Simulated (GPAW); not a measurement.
## How the form of the self-energy moves the gap of CaC2 (I4/mmm)

Aim: compare treatments of exchange, screening and correlation for the gap of CaC2 (I4/mmm).

Method: LDA and many-body steps on it, plane waves, in GPAW 26.7.0.

### 1. Starting point

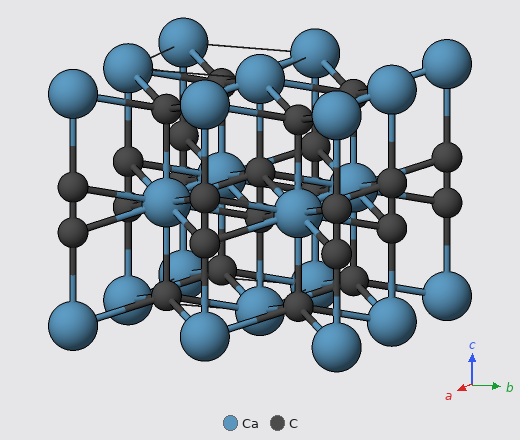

The starting structure, seen slightly off an axis (calcium blue, carbon dark grey). 2×2×1 cells are drawn. This picture shows the conventional cell, with its axes. Some periodic images of atoms are drawn too.

Structure file:

```cif
data_structure
_symmetry_space_group_name_H-M 'I4/mmm'
_symmetry_Int_Tables_number 139
_cell_length_a 3.8686
_cell_length_b 3.8686
_cell_length_c 6.4042
_cell_angle_alpha 90.000
_cell_angle_beta 90.000
_cell_angle_gamma 90.000
_cell_volume 95.85
loop_
_atom_site_label
_atom_site_type_symbol
_atom_site_symmetry_multiplicity
_atom_site_Wyckoff_symbol
_atom_site_fract_x
_atom_site_fract_y
_atom_site_fract_z
_atom_site_occupancy
Ca1 Ca 2 a 0.00000 0.00000 0.00000 1
C1 C 4 e 0.50000 0.50000 0.09789 1
```

The cell and positions are those that the Materials Project relaxed with its own functionals (PBE, PBE+U or r2SCAN), kept fixed.

### 2. Empty states on the mesh, 4×4×4 mesh, 118 bands

This step: GPAW 26.7.0; DFT, LDA, plane waves, PAW.

The sums over transitions need many empty states on a uniform mesh; this step solves for them.

File run.py:

```python
import json
import numpy as np
from gpaw.mpi import world
from gpaw import GPAW

calc = GPAW('gs.gpw').fixed_density(kpts={'size': (4, 4, 4), 'gamma': True},
    parallel={'domain': 1, 'band': 1},
    txt='nscf.txt')
calc.diagonalize_full_hamiltonian(nbands=118)
calc.write('full.gpw', mode='all')
res = {}
kpts = calc.get_ibz_k_points()
res['kpts'] = kpts
res['eigenvalues'] = [calc.get_eigenvalues(kpt=k) for k in range(len(kpts))]
res['n_electrons'] = calc.get_number_of_electrons()

if world.rank == 0:
    with open('result.json', 'w') as f:
        json.dump(res, f, default=lambda x: x.tolist())
```

Launch:

```console
$ mpirun -n 4 gpaw python run.py
```

Numbers of over 12 decimals in the logs are rounded to 6 here.

The program printed:

```text
Diagonalizing LCAO Hamiltonian
Converting LCAO to pw mode
convergence criteria:
- Maximum integral of absolute [eigenst]ate change: 4e-08 eV^2 / valence electron
maximum number of iterations: 100

SCF iterations
|iter     |     time |      energy | eigst |  dens |
|iter:   1|  |             | +1.55 |       |
|iter:   2|  |             | +0.60 |       |
|iter:   3|  |             | +0.03 |       |
[...]
|iter:  28|  |             | -6.93 |       |
|iter:  29|  |             | -7.16 |       |
|iter:  30|  |             | -7.43c|       |
SCF steps: 30
  __  _  _
 | _ |_)|_||  |
 |__||  | ||/\| - 26.7.0

Input parameters:
  mode=PW(ecut=600.0),
  convergence={'density': 1e-06, 'bands': -3},
  gpts=array([24, 24, 24]),
  kpts=MonkhorstPack(size=(4, 4, 4), gamma=True),
  maxiter=100,
  nbands=16,
  occupations=Occupations(name='fermi-dirac', width=0.001, fixmagmom=False),
  parallel={'domain': 1, 'band': 1},
  xc=XC(name='LDA')
Matrix size: 1621x1621
# Writing to full.gpw (mode='all')
  [... matrices ...]

timing:  # [seconds]
  Total: 13.147  # ━━━━━━━━━━━━━━━━━━━━━━━━━━━━━━━━━━━━━━━━━━━━━━━━━━━━━━━━━━
```

The job ended after 18 s (4 MPI ranks of Arm Neoverse V2, shared host; peak memory 1.5 GiB; 72 s of CPU time).

This step gave:

```yaml
gap: 1.189 eV
k_of_the_valence_top: 0.5, 0.5, 0.5
k_of_the_conduction_bottom: 0.5, 0.5, 0
least_direct_gap: 2.249 eV
k_points_computed: 13
lowest_point_of_the_top_converged_band_above_the_valence_top: 89.6380 eV
```

On this mesh the gap is 1.189 eV.

### 3. G0W0, Godby-Needs plasmon pole

Now the one-shot GW correction: screening in the RPA, then the self-energy of the levels asked for.

This step: G0W0 with a vertex from the rALDA kernel on LDA, plane waves, PAW.

File run.py:

```python
import json
import numpy as np
from gpaw.mpi import world
from gpaw.response.g0w0 import G0W0

gw = G0W0('full.gpw',
    filename='gw',
    kpts=[0, 10, 12],
    bands=(7, 11),
    ecut=100,
    nbands=108,
    integrate_gamma='WS',
    ppa=True,
    xc='rALDA',
    fxc_mode=None,
    fxc_modes=['GWP', 'GWS', 'GWG'],
    do_GW_too=True)
gw.calculate()
res = {mode: {k: v for k, v in r.items() if k != 'sigma_eskwn'}
       for mode, r in gw.all_results.items()}

if world.rank == 0:
    with open('result.json', 'w') as f:
        json.dump(res, f, default=lambda x: x.tolist())
```

Launch:

```console
$ mpirun -n 4 gpaw python run.py
```

The program printed:

```text
Using integrator: PointIntegrator
FrequencyGridDescriptor(from 0.000+0.000j to 0.000+27.211j eV, 2 points)
Nonperiodic BCs:  [False False False]
Using integrator: PointIntegrator
FrequencyGridDescriptor(from 0.000+0.000j to 0.000+27.211j eV, 2 points)
Nonperiodic BCs:  [False False False]
  ___  _ _ _
 |   || | | |
 | | || | | |
 |__ ||_____|
 |___|

BZ k-points: Symmetries present (total): 16

  [... matrices ...]
64 k-points: 4 x 4 x 4 Monkhorst-Pack grid + [1/8,1/8,1/8]
13 k-points in the irreducible part of the Brillouin zone
       k-points in crystal coordinates                weights
   0:     0.00000000    0.00000000    0.00000000          1/64
   1:     0.25000000   -0.25000000    0.00000000          4/64
   2:     0.25000000   -0.25000000    0.25000000          4/64
   3:     0.25000000    0.00000000    0.00000000          8/64
   4:     0.25000000    0.25000000   -0.25000000          2/64
   5:     0.25000000    0.25000000    0.25000000          2/64
   6:     0.50000000    0.00000000    0.25000000          8/64
   7:     0.50000000    0.00000000    0.50000000          4/64
   8:     0.50000000    0.25000000    0.25000000         16/64
   9:     0.50000000    0.25000000    0.50000000          8/64
          ...
  12:     0.50000000    0.50000000    0.50000000          1/64

Distributing spins, k-points and bands (1 x 3 x 4) over 4 processes
Number of blocks: 1

Quasi particle states:
k-points (IBZ indices): [0, 10, 12]
Band range: (7, 11)
  [... matrices ...]
Computational parameters:
Plane wave cut-off: 100 eV
Number of bands: 108
Coulomb cutoff: None
Broadening: 0.1 eV

fxc modes: GW, GWG, GWP, GWS
Kernel: rALDA
Using Godby-Needs plasmon-pole approximation:
  Fitting energy: i*E0, E0 = 1.000 Hartree
Summing all q:

Calculating screened Coulomb potential
No Coulomb truncation
FrequencyGridDescriptor(from 0.000+0.000j to 0.000+27.211j eV, 2 points)
Removing empty qpoint cache files...

Calculating chi0 body with:
    Ground state adapter containing:
    Number of spins: 1
    Number of kpoints: 64
    Number of irreducible kpoints: 13
    Number of completely occupied states: 9
    Number of partially occupied states: 9
    Occupied states memory: 1.8984375 M / cpu

    Linear response parametrization:
    q_c: [0.0, 0.0, 0.0]
    Number of frequency points: 2
    Planewave cutoff: 100.0
    Number of bands: 108
    Number of planewaves: 113
    Broadening (eta): 1e-06
    comm.size: 4
    kncomm.size: 4
    blockcomm.size: 1

    Memory estimate of potentially large arrays:
        chi0_wGG: 0.389679 M / cpu
Integrating chi0 body.

Symmetries of q_c:
    Direct symmetries (Uq -> q): 16
    Indirect symmetries (TUq -> q): 0
In total 16 allowed symmetries.

  [... matrices ...]
13 groups of equivalent kpoints. 79.6875% reduction.

Integral kind: response function
Integrating chi0 head and wings.

Symmetries of q_c:
    Direct symmetries (Uq -> q): 16
    Indirect symmetries (TUq -> q): 0
In total 16 allowed symmetries.

  [... matrices ...]
13 groups of equivalent kpoints. 79.6875% reduction.

Integral kind: response function wings
Calculating rALDA kernel at 100.0 eV cutoff
q point 0 complete
q point 1 complete
q point 2 complete
q point 3 complete
q point 4 complete
q point 5 complete
[...]
q point 10 complete
q point 11 complete
q point 12 complete

Calculating chi0 body with:
[... the further q-points ...]

Results:
f:      Occupation numbers
eps:     KS-eigenvalues [eV]
vxc:     KS vxc [eV]
exx:     Exact exchange [eV]
sigma:   Self-energies [eV]
dsigma:  Self-energy derivatives
Z:       Renormalization factors
qp:      QP-energies [eV]

k-point 0 (0): (0.000, 0.000, 0.000)                GWP
band       f     eps     vxc     exx   sigma  dsigma       Z      qp
                                                                  GWP
   7   1.000   1.950 -14.796 -17.375   1.610  -0.294   0.773   1.202
   8   1.000   1.950 -14.796 -17.375   1.610  -0.294   0.773   1.202
   9   0.000   6.061 -13.003  -7.155  -3.899  -0.244   0.804   7.628
  10   0.000   6.061 -13.003  -7.155  -3.899  -0.244   0.804   7.628
                                                                  GWS
   7   1.000   1.950 -14.796 -17.375   1.929  -0.247   0.802   1.429
   8   1.000   1.950 -14.796 -17.375   1.929  -0.247   0.802   1.429
[...]
GWG
[...]
GW
[...]
k-point 1 (10): (0.500, 0.500, 0.000)                GWP
band       f     eps     vxc     exx   sigma  dsigma       Z      qp
                                                                  GWP
[...]
GWS
[...]
GWG
[...]
GW
[...]
k-point 2 (12): (0.500, 0.500, 0.500)                GWP
band       f     eps     vxc     exx   sigma  dsigma       Z      qp
                                                                  GWP
[...]
GWS
[...]
GWG
[...]
GW
[...]
8   1.000   2.929 -15.880 -19.554   2.949  -0.285   0.778   2.365
   9   0.000   6.040 -11.676  -5.656  -3.994  -0.196   0.836   7.734
  10   0.000   8.677 -11.728  -6.265  -4.119  -0.203   0.831   9.794
```

Run time: 2.2 min. Hardware: 4 MPI ranks; peak memory 2.7 GiB; 8.7 min of CPU time.

Numbers from this step:

```
gap with the vertex in the polarisability    : 2.854 eV
gap with the vertex in the self-energy       : 3.261 eV
gap with the vertex in both                  : 3.096 eV
G0W0 gap on the points computed              : 3.024 eV
least direct G0W0 gap on the computed points : 4.261 eV
Z at the valence top                         : 0.7780
Z at the conduction bottom                   : 0.8229
starting gap on the mesh                     : 1.189 eV
k of the valence top                         : 0.5, 0.5, 0.5
k of the conduction bottom                   : 0.5, 0.5, 0
```

The gap on the mesh goes from 1.19 eV to 3.02 eV, a correction of +1.84 eV.

### 4. G0W0 with rALDA vertex

Edit run.py of step 3 so:

```diff
@@ -9,4 +9,4 @@
     bands=(7, 11),
-    ecut=100,
-    nbands=108,
+    ecut=60,
+    nbands=50,
     integrate_gamma='WS',
@@ -14,5 +14,3 @@
     xc='rALDA',
-    fxc_mode=None,
-    fxc_modes=['GWP', 'GWS', 'GWG'],
-    do_GW_too=True)
+    fxc_mode='GWG')
 gw.calculate()
```

Launch:

```console
$ mpirun -n 4 gpaw python run.py
```

The program printed:

```text
Using integrator: PointIntegrator
FrequencyGridDescriptor(from 0.000+0.000j to 0.000+27.211j eV, 2 points)
Nonperiodic BCs:  [False False False]
Using integrator: PointIntegrator
FrequencyGridDescriptor(from 0.000+0.000j to 0.000+27.211j eV, 2 points)
Nonperiodic BCs:  [False False False]
  ___  _ _ _
 |   || | | |
 | | || | | |
 |__ ||_____|
 |___|

BZ k-points: Symmetries present (total): 16

  [... matrices ...]
64 k-points: 4 x 4 x 4 Monkhorst-Pack grid + [1/8,1/8,1/8]
13 k-points in the irreducible part of the Brillouin zone
       k-points in crystal coordinates                weights
   0:     0.00000000    0.00000000    0.00000000          1/64
   1:     0.25000000   -0.25000000    0.00000000          4/64
   2:     0.25000000   -0.25000000    0.25000000          4/64
[...]
9:     0.50000000    0.25000000    0.50000000          8/64
          ...
  12:     0.50000000    0.50000000    0.50000000          1/64

Distributing spins, k-points and bands (1 x 3 x 4) over 4 processes
Number of blocks: 1

Quasi particle states:
k-points (IBZ indices): [0, 10, 12]
Band range: (7, 11)
  [... matrices ...]
Computational parameters:
Plane wave cut-off: 60 eV
Number of bands: 50
Coulomb cutoff: None
Broadening: 0.1 eV

fxc modes: GWG
Kernel: rALDA
Using Godby-Needs plasmon-pole approximation:
  Fitting energy: i*E0, E0 = 1.000 Hartree
Summing all q:

Calculating screened Coulomb potential
No Coulomb truncation
FrequencyGridDescriptor(from 0.000+0.000j to 0.000+27.211j eV, 2 points)
Removing empty qpoint cache files...

Calculating chi0 body with:
    Ground state adapter containing:
    Number of spins: 1
    Number of kpoints: 64
    Number of irreducible kpoints: 13
    Number of completely occupied states: 9
[...]
Broadening (eta): 1e-06
    comm.size: 4
    kncomm.size: 4
    blockcomm.size: 1

    Memory estimate of potentially large arrays:
        chi0_wGG: 0.113556 M / cpu
Integrating chi0 body.

Symmetries of q_c:
    Direct symmetries (Uq -> q): 16
    Indirect symmetries (TUq -> q): 0
In total 16 allowed symmetries.

  [... matrices ...]
13 groups of equivalent kpoints. 79.6875% reduction.

Integral kind: response function
Integrating chi0 head and wings.

Symmetries of q_c:
    Direct symmetries (Uq -> q): 16
    Indirect symmetries (TUq -> q): 0
In total 16 allowed symmetries.

  [... matrices ...]
13 groups of equivalent kpoints. 79.6875% reduction.

Integral kind: response function wings
Calculating rALDA kernel at 60.0 eV cutoff
q point 0 complete
q point 1 complete
q point 2 complete
[...]
q point 11 complete
q point 12 complete

Calculating chi0 body with:
[... the further q-points ...]

Results:
f:      Occupation numbers
eps:     KS-eigenvalues [eV]
vxc:     KS vxc [eV]
exx:     Exact exchange [eV]
sigma:   Self-energies [eV]
dsigma:  Self-energy derivatives
Z:       Renormalization factors
qp:      QP-energies [eV]

k-point 0 (0): (0.000, 0.000, 0.000)                GWG
band       f     eps     vxc     exx   sigma  dsigma       Z      qp
                                                                  GWG
   7   1.000   1.950 -14.796 -17.375   2.229  -0.259   0.795   1.672
   8   1.000   1.950 -14.796 -17.375   2.229  -0.259   0.795   1.672
   9   0.000   6.061 -13.003  -7.155  -3.299  -0.214   0.824   8.161
[...]
k-point 1 (10): (0.500, 0.500, 0.000)                GWG
band       f     eps     vxc     exx   sigma  dsigma       Z      qp
                                                                  GWG
[...]
k-point 2 (12): (0.500, 0.500, 0.500)                GWG
band       f     eps     vxc     exx   sigma  dsigma       Z      qp
                                                                  GWG
[...]
9   0.000   6.040 -11.676  -5.656  -3.525  -0.183   0.845   8.148
  10   0.000   8.677 -11.728  -6.265  -3.583  -0.188   0.842  10.261
```

Elapsed: 34 s, on 4 MPI ranks; peak memory 1.8 GiB; 2.2 min of CPU time.

This step gave:

```yaml
quasiparticle_gap_on_the_points_computed: 2.949 eV
least_direct_quasiparticle_gap_on_the_computed_points: 4.192 eV
z_at_the_valence_top: 0.7825
z_at_the_conduction_bottom: 0.8333
starting_gap_on_the_mesh: 1.189 eV
k_of_the_valence_top: 0.5, 0.5, 0.5
k_of_the_conduction_bottom: 0.5, 0.5, 0
```

Against G0W0 in GPAW (4×4×4 mesh, 108 bands, screening to 100 eV, Godby-Needs plasmon pole), the gap moves by −0.075 eV.

### 5. Side by side

Times are wall times on 4 MPI ranks of Arm Neoverse V2, shared host, good to a factor of about two.

| run | mesh | bands | screening cutoff (eV) | DFT gap (eV) | gap on the mesh (eV) | direct (eV) | time |
| --- | --- | --- | --- | --- | --- | --- | --- |
| G0W0, Godby-Needs plasmon pole | 4×4×4 | 108 | 100 | 1.189 | 3.024 | 4.261 | 2.2 min |
| G0W0 with rALDA vertex | 4×4×4 | 50 | 60 | 1.189 | 2.949 | 4.192 | 34 s |

### 6. What came out

```
G0W0, Godby-Needs plasmon pole : 3.024 eV
G0W0 with rALDA vertex         : 2.949 eV
known limits                   : not at the basis limit; coarse k mesh
```

**Reading.** G0W0 with rALDA vertex: −0.075 eV against G0W0, Godby-Needs plasmon pole, at other bands or cutoff, so not like for like. With the rALDA kernel as a vertex the gap is 2.85 eV (in the polarisability), 3.26 eV (in the self-energy) and 3.10 eV (in both), against 3.02 eV without. Bands and cutoff are finite, so the gap is not at the basis limit. The miss can reach some tenths of an eV and take either sign; the mesh is an error of its own. These stock PAW sets were not made for GW. In the G0W0 runs levels were corrected at 3 k points alone, so a gap called «on the mesh» is the least over those, and an edge elsewhere would be missed. The 4×4×4 mesh is coarse for this cell, which bears on the long-range parts of exchange and screening.

[Paths, hosts, dates, memory and timing lines, banners, echoed tables and standing remarks are left out of the program output.]

[Logs are printed without paths, hosts, clocks, repeated set-up lines and the standing remarks that a program may print on its own settings, such as how far it seeks lower states.]

[Runs of the session that timed out or met a known fault of the program may be left out.]

[Hosts, paths, dates, database ids (printed as entryN), source tags and the programs' standing remarks are cut or masked in the printed files.]
